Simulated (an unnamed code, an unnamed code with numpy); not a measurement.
# GaAs: band edges, effective masses and transport, part 2 of 2

Aim: where do the bands of GaAs have their extrema, how heavy are electrons and holes, and what Seebeck coefficient follows?

unnamed code; DFT r2SCAN, scalar-relativistic, plane waves, PAW; PAW set soft_1.

So far, gap on the ground-state mesh (eV): step 2 (a first look on a coarse mesh) 1.02; step 3 (relaxing cell and atoms, k-mesh 8×8×8, smearing width 0.02 eV) 0.970; step 8 (k-mesh 8×8×8, smearing width 0.01 eV, other band count) 0.970.

## (9) Transport from the interpolated bands

Boltzmann transport with one relaxation time: doping only moves the chemical potential, and τ drops out of the Seebeck and Hall coefficients.

This step: DFT r2SCAN, scalar-relativistic, plane waves, PAW; PAW set soft_1 (unnamed code with numpy post-processing).

Numbers from this step:

```
hole density-of-states mass at 300 K     : 1.09 m_e, all valleys
electron density-of-states mass at 300 K : 0.0606 m_e, all valleys; rough where light
gap used                                 : 0.9699 eV
```

Rigid bands, constant relaxation time; rows that the mesh does not resolve are left out; x, y and z agree. Transport, by row, the first 40 of 43 rows:

| T (K) | doping (cm^-3, + holes) | mu - E_VBM (eV) | S x (uV/K) | sigma/tau x (1/(Ω m s)) | kappa_e/tau x (W/(m K s)) | S² sigma/tau x (W/(m K² s)) | R_H, B along z (cm³/C) | Lorenz number (1e-8 V²/K²) | conductivity mass (m_e) | minority/majority carriers | mean S with tau ~ 1/DOS (uV/K) |
| --- | --- | --- | --- | --- | --- | --- | --- | --- | --- | --- | --- |
| 300 | -1.00e21 | 1.759 | -31.5 | 1.30e20 | 9.55e14 | 1.29e11 | -0.00515 | 2.46 | 0.217 | 8.00e-32 | 15.1 |
| 300 | -3.00e20 | 1.55 | -44.8 | 4.84e19 | 3.41e14 | 9.71e10 | -0.0179 | 2.35 | 0.175 | 8.70e-28 | -21.4 |
| 300 | -1.00e20 | 1.435 | -74.7 | 1.90e19 | 1.39e14 | 1.06e11 | -0.0579 | 2.43 | 0.148 | 2.30e-25 | 22.4 |
| 300 | -3.00e19 | 1.345 | -69 | 7.49e18 | 6.97e13 | 3.57e10 | -0.207 | 3.1 | 0.113 | 2.40e-23 | 50.2 |
| 300 | 1.00e17 | 0.1461 | 734 | 7.20e15 | 4.39e10 | 3.88e9 | 77.2 | 2.03 | 0.391 | 5.40e-14 | 659.5 |
| 300 | 1.00e18 | 0.0863 | 535.9 | 7.21e16 | 4.39e11 | 2.07e10 | 7.71 | 2.03 | 0.391 | 5.40e-16 | 461.6 |
| 300 | 3.00e18 | 0.0573 | 441.8 | 2.17e17 | 1.32e12 | 4.24e10 | 2.56 | 2.03 | 0.39 | 5.80e-17 | 368.2 |
| 300 | 1.00e19 | 0.0242 | 340.1 | 7.30e17 | 4.40e12 | 8.45e10 | 0.756 | 2.01 | 0.386 | 4.90e-18 | 268.7 |
| 300 | 3.00e19 | -0.0095 | 250.6 | 2.24e18 | 1.32e13 | 1.41e11 | 0.242 | 1.96 | 0.378 | 4.40e-19 | 186.9 |
| 300 | 1.00e20 | -0.0567 | 157.6 | 7.80e18 | 4.42e13 | 1.94e11 | 0.0665 | 1.89 | 0.361 | 2.10e-20 | 120.5 |
| 300 | 3.00e20 | -0.1266 | 79.5 | 2.38e19 | 1.48e14 | 1.51e11 | 0.02 | 2.07 | 0.355 | 4.70e-22 | 60.6 |
| 300 | 1.00e21 | -0.2835 | 35.6 | 7.04e19 | 5.09e14 | 8.92e10 | 0.00547 | 2.41 | 0.401 | 3.30e-25 | 17.3 |
| 600 | -1.00e21 | 1.742 | -60.8 | 1.26e20 | 1.88e15 | 4.66e11 | -0.00521 | 2.49 | 0.224 | 2.10e-16 | 9.5 |
| 600 | -3.00e20 | 1.537 | -88.7 | 4.70e19 | 6.63e14 | 3.70e11 | -0.0181 | 2.35 | 0.18 | 3.80e-14 | -12.6 |
| 600 | -1.00e20 | 1.409 | -126.8 | 1.84e19 | 2.90e14 | 2.95e11 | -0.059 | 2.63 | 0.153 | 1.30e-12 | 51.4 |
| 600 | -3.00e19 | 1.295 | -130 | 7.03e18 | 1.50e14 | 1.19e11 | -0.215 | 3.56 | 0.12 | 4.10e-11 | 21.2 |
| 600 | -1.00e19 | 1.176 | -118.2 | 3.05e18 | 5.92e13 | 4.26e10 | -0.647 | 3.23 | 0.0924 | 1.20e-9 | -42.9 |
| 600 | -1.00e18 | 0.9752 | -240.9 | 3.82e17 | 5.21e12 | 2.22e10 | -6.38 | 2.27 | 0.0738 | 5.90e-7 | -190.9 |
| 600 | -1.00e17 | 0.8441 | -430.4 | 3.93e16 | 5.08e11 | 7.28e9 | -63.7 | 2.16 | 0.0718 | 7.50e-5 | -381.1 |
| 600 | 1.00e17 | 0.3528 | 815.6 | 7.62e15 | 8.61e10 | 5.07e9 | 64.8 | 1.88 | 0.37 | 7.70e-5 | 717.8 |
| 600 | 1.00e18 | 0.2336 | 618 | 7.62e16 | 7.84e11 | 2.91e10 | 6.5 | 1.72 | 0.37 | 7.70e-7 | 566.7 |
| 600 | 3.00e18 | 0.1764 | 523.5 | 2.29e17 | 2.35e12 | 6.27e10 | 2.16 | 1.71 | 0.37 | 8.40e-8 | 472.8 |
| 600 | 1.00e19 | 0.113 | 420 | 7.63e17 | 7.86e12 | 1.35e11 | 0.647 | 1.72 | 0.369 | 7.40e-9 | 370.4 |
| 600 | 3.00e19 | 0.0527 | 326.2 | 2.30e18 | 2.38e13 | 2.44e11 | 0.213 | 1.73 | 0.368 | 7.70e-10 | 279.1 |
| 600 | 1.00e20 | -0.0212 | 225.2 | 7.69e18 | 8.16e13 | 3.90e11 | 0.0621 | 1.77 | 0.366 | 5.50e-11 | 184.9 |
| 600 | 3.00e20 | -0.1104 | 138.8 | 2.28e19 | 2.64e14 | 4.40e11 | 0.0197 | 1.93 | 0.37 | 3.30e-12 | 105 |
| 600 | 1.00e21 | -0.2751 | 71.1 | 6.98e19 | 9.46e14 | 3.53e11 | 0.00544 | 2.26 | 0.404 | 4.10e-14 | 40.2 |
| 900 | -1.00e21 | 1.717 | -91 | 1.22e20 | 2.70e15 | 1.01e12 | -0.00527 | 2.47 | 0.232 | 4.30e-11 | 2.6 |
| 900 | -3.00e20 | 1.51 | -129.9 | 4.49e19 | 9.87e14 | 7.58e11 | -0.0185 | 2.44 | 0.188 | 2.10e-9 | 9.8 |
| 900 | -1.00e20 | 1.367 | -172.6 | 1.74e19 | 4.41e14 | 5.19e11 | -0.0605 | 2.81 | 0.162 | 3.90e-8 | 28.8 |
| 900 | -3.00e19 | 1.232 | -195.7 | 6.41e18 | 2.11e14 | 2.46e11 | -0.222 | 3.66 | 0.132 | 7.50e-7 | -22.5 |
| 900 | -1.00e19 | 1.112 | -214.9 | 2.60e18 | 9.06e13 | 1.20e11 | -0.685 | 3.88 | 0.109 | 1.10e-5 | -84.7 |
| 900 | -3.00e18 | 0.9917 | -271.8 | 8.87e17 | 2.92e13 | 6.55e10 | -2.28 | 3.65 | 0.0953 | 1.70e-4 | -166.3 |
| 900 | -1.00e18 | 0.8954 | -349.2 | 3.11e17 | 1.01e13 | 3.79e10 | -6.8 | 3.59 | 0.0907 | 0.0017 | -250.1 |
| 900 | -1.00e17 | 0.7225 | -478.9 | 3.81e16 | 3.66e12 | 8.74e9 | -54.6 | 10.7 | - | 0.14 | -430.8 |
| 900 | 1.00e17 | 0.569 | 274.7 | 1.38e16 | 7.27e12 | 1.04e9 | -37.7 | 58.3 | - | 0.14 | -560.6 |
| 900 | 1.00e18 | 0.4017 | 652.9 | 7.56e16 | 2.46e12 | 3.22e10 | 5.74 | 3.62 | 0.374 | 0.0019 | 189.1 |
| 900 | 3.00e18 | 0.3164 | 569.3 | 2.25e17 | 3.93e12 | 7.28e10 | 2.01 | 1.94 | 0.376 | 2.10e-4 | 458.1 |
| 900 | 1.00e19 | 0.222 | 467 | 7.48e17 | 1.18e13 | 1.63e11 | 0.606 | 1.75 | 0.377 | 1.80e-5 | 414 |
| 900 | 3.00e19 | 0.1341 | 373 | 2.24e18 | 3.52e13 | 3.12e11 | 0.201 | 1.74 | 0.377 | 2.00e-6 | 325.9 |

Mean of the diagonal. Seebeck coefficient against p-type doping:

| p-type doping (cm^-3) | 300 K (μV/K) | 600 K (μV/K) | 900 K (μV/K) |
| --- | --- | --- | --- |
| 1.0e17 | 734 | 816 | 275 |
| 1.0e18 | 536 | 618 | 653 |
| 3.0e18 | 442 | 524 | 569 |
| 1.0e19 | 340 | 420 | 467 |
| 3.0e19 | 251 | 326 | 373 |
| 1.0e20 | 158 | 225 | 271 |
| 3.0e20 | 79.5 | 139 | 183 |
| 1.0e21 | 35.6 | 71.1 | 103 |

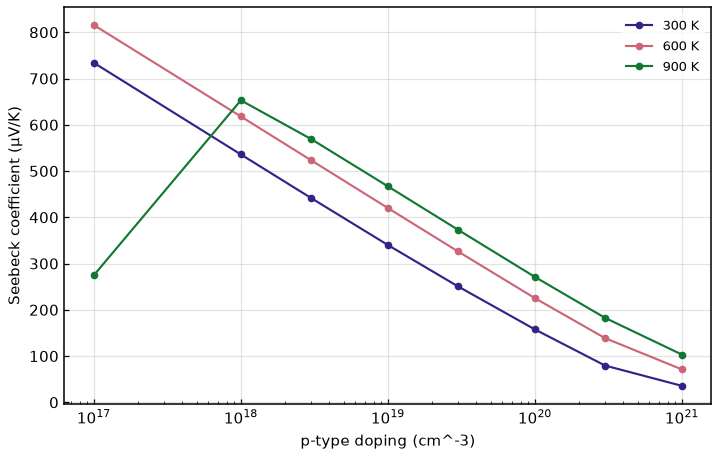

Seebeck coefficient against p-type doping.

The density of states by energy, zero at the valence-band maximum; read off at these points:

| energy (eV) | density of states (states/eV/cell) |
| --- | --- |
| -1.48 | 1.35 |
| -1.40 | 1.31 |
| -1.20 | 1.22 |
| -1.00 | 0.768 |
| -0.80 | 0.605 |
| -0.60 | 0.456 |
| -0.40 | 0.317 |
| -0.20 | 0.209 |
| 0.00 | 0.014 |
| 0.20 | 0 |
| 0.40 | 0 |
| 0.60 | 0 |
| 0.80 | 0 |
| 1.00 | 0.001 |
| 1.20 | 0.00200 |
| 1.40 | 0.0470 |
| 1.60 | 0.124 |
| 1.80 | 0.291 |
| 2.00 | 0.574 |
| 2.20 | 0.802 |
| 2.40 | 1.13 |

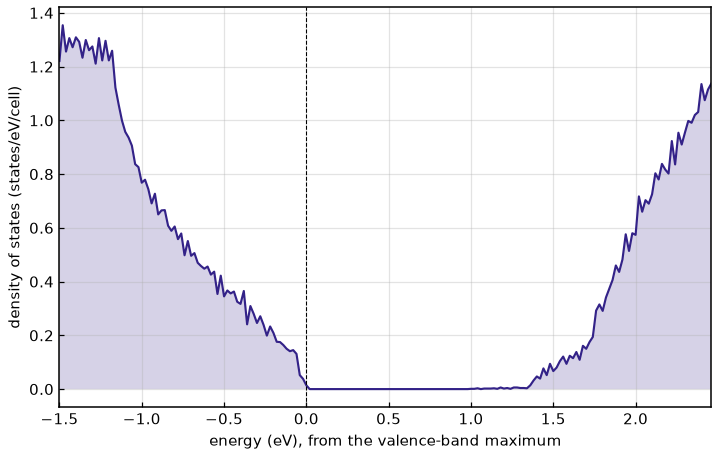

Density of states, plotted against energy.

The hot, lightly doped rows show conduction by both carriers. Its onset is set by the gap, which a semilocal level does not get right.

Settings: bands on 18×18×18 points, 1247 star functions (5 a point), sums on 108×108×108; no shift of the gap.

The thermal density-of-states mass of electrons, 0.061 mₑ, differs from 0.051 mₑ from the curvature and the valley count: the sum on the mesh is rough for so light a band.

## (10) Summary of results

| Property | Result |
| --- | --- |
| gap | 0.970 eV, direct |
| valence-band maximum | Γ |
| conduction-band minimum | Γ |
| electron masses (mₑ) | 0.0512, 0.0512, 0.0512 |
| hole masses along [100], from the top branch down (mₑ) | 0.341, 0.341, 0.0507 |
| hole masses along [111], from the top branch down (mₑ) | 0.794, 0.794, 0.0434 |
| Seebeck coefficient at 300 K, p-type 1e19 cm⁻³ (x, y, z) | 340, 340, 340 µV/K |

GaAs has a direct gap of 0.97 eV at this level, from Γ to Γ, with conductivity masses of 0.051 mₑ (from the curvature) for electrons and 0.39 mₑ (thermal average) for holes. The conduction valley is nearly isotropic. It turns non-parabolic quickly (1.1 per eV), so the mass rises with filling. The valence top is 3-fold degenerate, so holes have several branches whose masses depend on direction. Spin–orbit coupling, left out here, would split a branch off, which lowers the hole density of states and the p-type Seebeck coefficient. At 1e20 cm⁻³ and 300 K the power factor over τ is larger for holes, by a factor of 1.8; equal relaxation times are assumed, which favours heavy bands. At low doping and high temperature, carriers excited across this gap cut the Seebeck coefficient and raise the Lorenz number. In a two-band k·p picture mₑ/m* = 1 + E_P/E_g, which gives a Kane energy of 18 eV: the mass scales with the gap, so a level that opens the gap makes the electrons heavier. Between 1e17 and 1e18 cm⁻³ the Seebeck coefficient of holes falls by 198 µV/K, the (k/e) ln 10 = 198 µV/K a decade of a non-degenerate gas. Semilocal functionals usually give gaps that are too small, and light masses that are too light along with them. Spin–orbit coupling is left out, which can shift and split bands of the heavier elements. The PAW files were made for PBE, whichever functional acts on the valence electrons.

Comparison with the measured values:

```
                  quantity  measured           r2SCAN
band gap (direct gap) (eV)     1.412  0.97 (-0.44 eV)
```

Measured values from arxiv:0805.2212 (2008).

How well it matches: The band gap is off by -0.44 eV: a clear miss. Local and semilocal functionals usually give gaps below the measured ones. Zero-point and thermal motion shift the measured gap.

Measured cost of this study's runs, whether or not they are used above (unnamed code, r2SCAN, GaAs, 2 atoms, cutoff 500 eV), all on 4 threads of Intel Xeon at 2.50GHz (Skylake/Cascade Lake), shared host:

| run | k-mesh | dense mesh | runs | wall time |
| --- | --- | --- | --- | --- |
| SCF | 6×6×6 | – | 1 | 2.9 s |
| cell relaxation | 8×8×8 | – | 2 | 6.4 to 14 s each |
| SCF, dense-mesh levels and bands, from a saved state | 8×8×8 | 18×18×18 | 1 | 12 s |
| SCF and states at listed k-points, from a saved state | 8×8×8 | – | 3 | 3.8 to 11 s each |

Each time is that of one step. Some steps read the files of earlier runs, which need not all be listed here.

[Launcher and loader lines and one remark on files are left out of these logs.]

[Logs are printed without paths, hosts, clocks, repeated set-up lines and the standing remarks that a program may print on its own settings, such as how far it seeks lower states.]

[Hosts, paths, dates, database ids (printed as entryN), source tags and the programs' standing remarks are cut or masked in the printed files.]
